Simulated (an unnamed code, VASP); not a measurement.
# Cross-check of GaAs between VASP and the unnamed code

Wanted: the spread between two codes on one cell, functional and k mesh.

Method: plane waves, with VASP 6.6.1 beside it; single point at PBEsol, in the unnamed code.

## (1) The structure

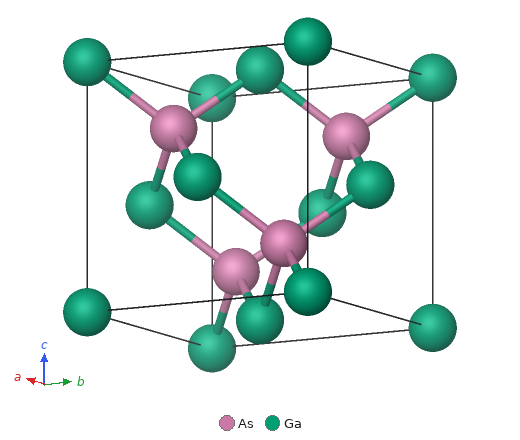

Start, viewed from a free direction; arsenic pink, gallium teal. This picture shows the conventional cell, with its axes. Bonds to atoms that aren't drawn are left out. Some periodic images of atoms are drawn too.

## (2) VASP: single point, PBEsol

With cell and atoms fixed, the geometry can't cause a difference; cores, projectors, grids and the points listed under the comparison can.

Lines of VASP's logs that name or quote its potential files are left out.

INCAR reads:

```
SYSTEM = GaAs
PREC = Accurate
ENCUT = 400
EDIFF = 1E-05
NELM = 100
ISMEAR = 0
SIGMA = 0.05
LREAL = .FALSE.
ALGO = Normal
GGA = PS
NBANDS = 15
LORBIT = 11
LWAVE = .FALSE.
LCHARG = .FALSE.
KPAR = 2
```

POSCAR reads:

```
GaAs
1.0
    0.0000000000      2.8268500000      2.8268500000
    2.8268500000      0.0000000000      2.8268500000
    2.8268500000      2.8268500000      0.0000000000
As Ga
1 1
Direct
    0.7500000000      0.7500000000      0.7500000000
    0.0000000000      0.0000000000      0.0000000000
```

KPOINTS reads:

```
Automatic mesh
0
Gamma
6 6 6
0 0 0
```

The projector-augmented-wave data sets are As and Ga_d (PBE family, release 64).

Started as:

```bash
> mpirun -np 2 vasp_std
```

Numbers of over 12 decimals in the logs are rounded to 6 here.

What it wrote:

```text
[banner, memory and clock lines left out]
running    2 mpi-ranks, on    1 nodes
 distrk:  each k-point on    1 cores,    2 groups
 distr:  one band on    1 cores,    1 groups

 POSCAR found type information on POSCAR AsGa
 POSCAR found :  2 types and       2 ions
|                                                                             |
|               ----> ADVICE to this user running VASP <----                  |
|                                                                             |
|     You enforced a specific xc type in the INCAR file but a different       |
|     [... a line on the potential file left out ...]
|     I HOPE YOU KNOW WHAT YOU ARE DOING!                                     |
|                                                                             |

 LDA part: xc-table for (Slater+PW92), standard interpolation
 POSCAR, INCAR and KPOINTS ok, starting setup
 FFT: planning ... GRIDC
 FFT: planning ... GRID_SOFT
 FFT: planning ... GRID
 WAVECAR not read
 entering main loop
       N       E                     dE             d eps       ncg     rms          rms(c)
DAV:   1     0.744505850212E+02    0.74451E+02   -0.79347E+03   480   0.143E+03
DAV:   2    -0.341259546447E+01   -0.77863E+02   -0.74160E+02   536   0.282E+02
DAV:   3    -0.918951309349E+01   -0.57769E+01   -0.57540E+01   627   0.655E+01
DAV:   4    -0.926817716022E+01   -0.78664E-01   -0.78649E-01   508   0.834E+00
DAV:   5    -0.926945608692E+01   -0.12789E-02   -0.12787E-02   662   0.983E-01    0.295E+00
DAV:   6    -0.909817908886E+01    0.17128E+00   -0.24191E-01   719   0.978E+00    0.174E+00
DAV:   7    -0.906567504753E+01    0.32504E-01   -0.62839E-02   747   0.217E+00    0.542E-01
DAV:   8    -0.906384656240E+01    0.18285E-02   -0.97875E-03   564   0.119E+00    0.103E-01
DAV:   9    -0.906402031801E+01   -0.17376E-03   -0.73869E-04   632   0.355E-01    0.435E-02
DAV:  10    -0.906405365620E+01   -0.33338E-04   -0.51890E-05   592   0.744E-02    0.235E-02
DAV:  11    -0.906407602384E+01   -0.22368E-04   -0.26210E-05   542   0.548E-02    0.273E-03
DAV:  12    -0.906407596046E+01    0.63381E-07   -0.93634E-07   324   0.154E-02
   1 F= -.90640760E+01 E0= -.90640760E+01  d E =-.154685E-11
```

From OUTCAR (step 2):

```text
ion  position               nearest neighbor table
   1  0.750  0.750  0.750-   2 2.45   2 2.45   2 2.45   2 2.45
   2  0.000  0.000  0.000-   1 2.45   1 2.45   1 2.45   1 2.45

  LATTYP: Found a face centered cubic cell.
 ALAT       =     5.6537000000

 Subroutine GETGRP returns: Found 24 space group operations
 (whereof 24 operations were pure point group operations)

The static configuration has the point symmetry T_d .

 Found     16 irreducible k-points:

   k-points           NKPTS =     16   k-points in BZ     NKDIM =     16   number of bands    NBANDS=     15

   dimension x,y,z NGX =    28 NGY =   28 NGZ =   28
   dimension x,y,z NGXF=    56 NGYF=   56 NGZF=   56

   ENCUT  =  400.0 eV  29.40 Ry    5.42 a.u.   6.52  6.52  6.52*2*pi/ulx,y,z

   NELECT =      18.0000    total number of electrons

 k-points in reciprocal lattice and weights: Automatic mesh
   0.00000000  0.00000000  0.00000000       0.005
   0.16666667  0.00000000  0.00000000       0.037
   0.33333333  0.00000000  0.00000000       0.037
   0.50000000  0.00000000  0.00000000       0.019
   0.16666667  0.16666667  0.00000000       0.028
   0.33333333  0.16666667  0.00000000       0.111
   0.50000000  0.16666667  0.00000000       0.111
  -0.33333333  0.16666667  0.00000000       0.111
  -0.16666667  0.16666667  0.00000000       0.056
[...]
-0.33333333  0.33333333  0.16666667       0.111
  -0.33333333  0.50000000  0.16666667       0.056

 average (electrostatic) potential at core
       1 -50.1948       2 -66.2283

 E-fermi :   4.0512

 k-point     1 :       0.0000    0.0000    0.0000
  band No.  band energies     occupation
    ...
      5     -10.8927      2.00000
      6      -8.9403      2.00000
      7       3.8135      2.00000
      8       3.8135      2.00000
      9       3.8135      2.00000
     10       4.2651      0.00000
     11       7.4953      0.00000
     12       7.4953      0.00000
     13       7.4953      0.00000
     14      11.1983      0.00000
    ...

 k-point     2 :       0.1667    0.0000    0.0000
  band No.  band energies     occupation
    ...
      5     -10.8926      2.00000
      6      -8.6179      2.00000
      7       1.0727      2.00000
      8       3.4286      2.00000
      9       3.4286      2.00000
     10       5.3884      0.00000
     11       8.0454      0.00000
     12       8.0454      0.00000
     13       8.4249      0.00000
     14      12.5803      0.00000
    ...

 k-point     3 :       0.3333    0.0000    0.0000
  band No.  band energies     occupation
    ...
      5     -10.8908      2.00000
      6      -7.7845      2.00000
      7      -1.6038      2.00000
      8       2.8792      2.00000
      9       2.8792      2.00000
     10       4.9554      0.00000
     11       8.4564      0.00000
     12       8.4564      0.00000
     13      10.9597      0.00000
     14      12.3980      0.00000
    ...

  Total        0.0327330      0.0327330      0.0327330      0.0000000      0.0000000     -0.0000000
  in kB        1.1608019      1.1608019      1.1608019      0.0000000      0.0000000     -0.0000000
  external PRESSURE =       1.1608019 kB  Pullay stress =       0.0000000 kB

  energy-cutoff  :      400.00
  volume of cell :       45.18
      direct lattice vectors                 reciprocal lattice vectors
     0.000000000  2.826850000  2.826850000    -0.176875321  0.176875321  0.176875321
     2.826850000  0.000000000  2.826850000     0.176875321 -0.176875321  0.176875321
     2.826850000  2.826850000  0.000000000     0.176875321  0.176875321 -0.176875321

 POSITION                                       TOTAL-FORCE (eV/Angst)
 -----------------------------------------------------------------------------------
      4.24027      4.24027      4.24027        -0.000000     -0.000000     -0.000000
      0.00000      0.00000      0.00000         0.000000      0.000000      0.000000
 -----------------------------------------------------------------------------------
    total drift:                               -0.000001     -0.000001     -0.000001

  FREE ENERGIE OF THE ION-ELECTRON SYSTEM (eV)
  ---------------------------------------------------
  free  energy   TOTEN  =        -9.0640759605 eV

  energy  without entropy=       -9.0640759605  energy(sigma->0) =       -9.06407596

 total charge
# of ion       s       p       d       tot
------------------------------------------
    1        1.209   1.596   0.031   2.836
    2        0.880   0.806   9.995  11.680
--------------------------------------------------
tot          2.088   2.402  10.026  14.516

[... 3 further parts left out ...]
```

The run ends at a pressure of 0.12 GPa.

## (3) the unnamed code: single point, PBEsol

The unnamed code runs on its default PAW (the set named soft_2) files.

The same cell, functional, mesh and smearing now go to the unnamed code, which takes its cutoff from its data sets.

input.yaml reads:

```yaml
crystal:
  lattice:
    - [0.0, 2.82685, 2.82685]
    - [2.82685, 0.0, 2.82685]
    - [2.82685, 2.82685, 0.0]
  atoms:
    - { symbol: As, position: [0.75, 0.75, 0.75] }
    - { symbol: Ga, position: [0.0, 0.0, 0.0] }
hamiltonian:
  xc: pbesol
  pseudopotentials: { kind: paw }
kpoints:
  mp_grid: { grid: [6, 6, 6] }
scf:
  occupations: { method: gaussian, width: 0.05 }
  n_extra_bands: 4
output:
  forces: true
  stress: true
  eigenvalues: true
  write_density: true
  write_potential: true
  elf: true
  volumetric_format: npy
```

Started as:

```bash
> dft run input.yaml --threads 2 --pin off --max-ram 4608MiB --backend cpu --events-out ev --progress --plain --runs-dir out
```

What it wrote:

```text
scf.n_extra_bands = 4 over 14 filled bands (N_el = 28.0): the run solves 18 bands
Engine: dft, x86_64-unknown-linux-gnu
Pseudopotentials: kind: paw
Pseudopotential: As, paw, valence charge 15, recommended cutoff 420 eV (normal), As.paw
Pseudopotential: Ga, paw, valence charge 13, recommended cutoff 420 eV (normal), Ga.paw
Functional definition: PBEsol
  exchange = pbesol_x
  correlation = pbesol_c
Crystal: 2 atoms, lattice volume = 45.179 Å³
Basis set: ecut = 420 eV, 893 PW (Γ), exchange–correlation on 54×54×54 points (8 copies of the dense FFT grid, shifted against one another)
Bands: 18, of which v1, the nominal top of the filled ones, is band 14 counted from 1 (13 counted from 0)
Symmetry: 24 space group operations
Space group: F-43m (ITA 216), of the structure as read, at distance tolerance 3.6e-5 Å
k-points: 16 of 216 (time reversal used)
Non-local potential: As, projectors of the file, l = 0: 2, l = 1: 2, l = 2: 3, l = 3: 1
Non-local potential: Ga, projectors of the file, l = 0: 2, l = 1: 2, l = 2: 3, l = 3: 1
PAW form: soft (Blöchl's): semilocal exchange-correlation on the pseudo side does not see the compensation charge
PAW frozen core: As, regenerated for the run's functional, and the local potential with it (the file was generated under x = pbe(κ = 0.804, μ = 0.219515), c = pbe(β = 0.066725))
PAW frozen core: Ga, regenerated for the run's functional, and the local potential with it (the file was generated under x = pbe(κ = 0.804, μ = 0.219515), c = pbe(β = 0.066725))
PAW one-centre angular grid: As, 590 points (default); XC on 64 Gauss nodes
PAW one-centre angular grid: Ga, 590 points (default); XC on 64 Gauss nodes
Initial density: superposition of atomic densities (neutral atoms: chi_scale 0, normalization atom), corrected by the library's trained network
Initial wavefunctions: pseudopotential atomic-orbital guess
Functional: x = pbesol(κ = 0.804, μ = 0.123457), c = pbesol(β = 0.046)
SCF iter   1: F=—  HF=-8556.836072 eV  |F-HF|=—  |Δ(HF+E_count)|=         —  Δρ=2.80e-3  dr2=5.84e-3  ethr=1.77e-3  ⟨swp⟩=5.9  Hψ=1343  notcnv=0
preconditioner: auto → none  [insulator: Δε(μ)=0.429 eV  Ē_g=15.398 eV  σ=0.050 eV  W_gap=1.00  n_scr=14 (ndim 8)  ℏωp=23.4 eV  f_vac=0.086  D(μ)=0.00/eV (n_scr^D=0)  ε∞_Penn≈3.3]
SCF iter   2: F=—  HF=-8556.833440 eV  |F-HF|=—  |Δ(HF+E_count)|=   2.63e-3  Δρ=9.72e-4  dr2=4.24e-4  ethr=2.08e-5  ⟨swp⟩=2.4  Hψ=607  notcnv=0
SCF iter   3: F=—  HF=-8556.833481 eV  |F-HF|=—  |Δ(HF+E_count)|=   4.07e-5  Δρ=3.73e-4  dr2=6.40e-5  ethr=1.51e-6  ⟨swp⟩=2.0  Hψ=432  notcnv=0
SCF iter   4: F=—  HF=-8556.833487 eV  |F-HF|=—  |Δ(HF+E_count)|=   6.18e-6  Δρ=1.81e-4  dr2=9.71e-6  ethr=2.29e-7  ⟨swp⟩=2.0  Hψ=432  notcnv=0
SCF iter   5: F=—  HF=-8556.833492 eV  |F-HF|=—  |Δ(HF+E_count)|=   4.86e-6  Δρ=3.30e-5  dr2=2.72e-7  ethr=3.47e-8  ⟨swp⟩=2.0  Hψ=432  notcnv=0
SCF iter   6: F=-8556.833492 eV  HF=-8556.833492 eV  |F-HF|=1.06e-9  |Δ(HF+E_count)|=   2.97e-7  Δρ=2.11e-6  dr2=1.40e-9  ethr=3.57e-10  ⟨swp⟩=8.9  Hψ=1830  notcnv=0
SCF 1 converged in 6 iterations: F = -8556.833492 eV  dr2 = 1.40e-9
  greatest PAW one-centre occupation: 0.999 electrons in one spin orbital (limit 2), on the As atom at site 0 (counted from 0), in its partial waves of l = 2
SCF converged after 6 iterations
Free energy (F): -8556.833492 eV
Harris-Foulkes:  -8556.833492 eV  (|F-HF|=1.06e-9)
Internal energy: -8556.833492 eV  (E = F + TS)
E sigma→0 (E₀):  -8556.833492 eV
Fermi energy:    8.281620 eV
--- Per-component energies (eV) ---
  E_band       = -315.990580
  E_kinetic    = 219.493036
  E_local      = -3919.195413  (includes V_loc(G=0)·N_el)
  E_nonlocal   = -242.187276
  E_hartree    = 1972.081902
  E_xc         = -147.228223
  E_vxc        = -137.423368  (∫ρ·V_xc dr)
  E_paw        = -3742.898997  (= ΣΔE_a)
  E_vpaw       = -180.843190  (= ΣTr[D̂ρ^β])
  E_aug_tail   = -0.000140  (compensation charges beyond the density's cutoff)
  E_ewald      = -2698.727786
  E_core_change = 1.829407  (= ΣΔE_core)
  E_smearing   = -0.000000  (= −TS)
  E_closure    = 0.000000  (closes the sum)
  Σ components = -8556.833492   (vs F -8556.833492, Δ=0.00e0)
--- Forces (eV/Å), atoms counted from 1 ---
  atom   1  As     0.00000000     0.00000000    -0.00000000
  atom   2  Ga    -0.00000000     0.00000000    -0.00000000
  max |Σ_I F_I| component: 1.83e-16 eV/Å
--- Stress (GPa, compression-positive) ---
        0.170499       0.000000      -0.000000
       -0.000000       0.170499       0.000000
       -0.000000       0.000000       0.170499
  P = ⅓ Tr σ = 0.1705 GPa (1.705 kbar)
--- Band table (eV; the first three rows and the last of 16) ---
  k-point 0: bands = [... 10 lower, -4.6940, 8.0593, 8.0593, 8.0593, 8.4978, 11.7525, 11.7525, 11.7525]
  k-point 1: bands = [... 10 lower, -4.3723, 5.3193, 7.6758, 7.6758, 9.6312, 12.3015, 12.3015, 12.6725]
  k-point 2: bands = [... 10 lower, -3.5413, 2.6488, 7.1278, 7.1278, 9.2021, 12.7123, 12.7123, 15.2014]
  k-point 15: bands = [... 10 lower, -2.1361, 1.3542, 4.6827, 4.8245, 11.2402, 11.4539, 15.1030, 15.4046]
```

Wall time 0.65 s (2 threads of Intel Xeon 6975P-C (Granite Rapids), shared host); peak memory 0.37 GiB; 1.1 s of CPU time.

The run ends at a pressure of 0.17 GPa.

## (4) Differences

Known differences besides the PAW data sets themselves: the data sets hold 28 valence electrons in the unnamed code (default PAW (the set named soft_2) files) and 18 in VASP; the cutoff is 420 eV in the unnamed code and 400 eV in VASP; the unnamed code makes its cores anew for this functional, VASP keeps those of its PBE data sets; VASP leaves aspherical gradient terms in its spheres out (LASPH is not set), the unnamed code keeps them. Total energies have different zeros and are not compared.

Compared:

| quantity | unnamed code | VASP | difference |
| --- | --- | --- | --- |
| pressure (GPa) | 0.17 | 0.12 | +0.05 |
| gap on the k mesh (eV) | 0.439 | 0.452 | -0.013 |

The unnamed code's pressure holds a Pulay correction of 0.03 GPa; VASP's holds none.

## (5) Results

- difference in gap on the k mesh (single point, PBEsol): -0.013 eV

The difference in gap on the k mesh is -0.013 eV (single point, PBEsol), within the 0.08 eV picked in this series as the mark of a large difference. How closely two codes agree says nothing of how well the functional describes the real material.

[Lines on the potential files, build, host, timing and source positions are cut from VASP's logs without a mark.]

[Logs are printed without paths, hosts, clocks, repeated set-up lines and the standing remarks that a program may print on its own settings, such as how far it seeks lower states.]

[Hosts, paths, dates, database ids (printed as entryN), source tags and the programs' standing remarks are cut or masked in the printed files.]
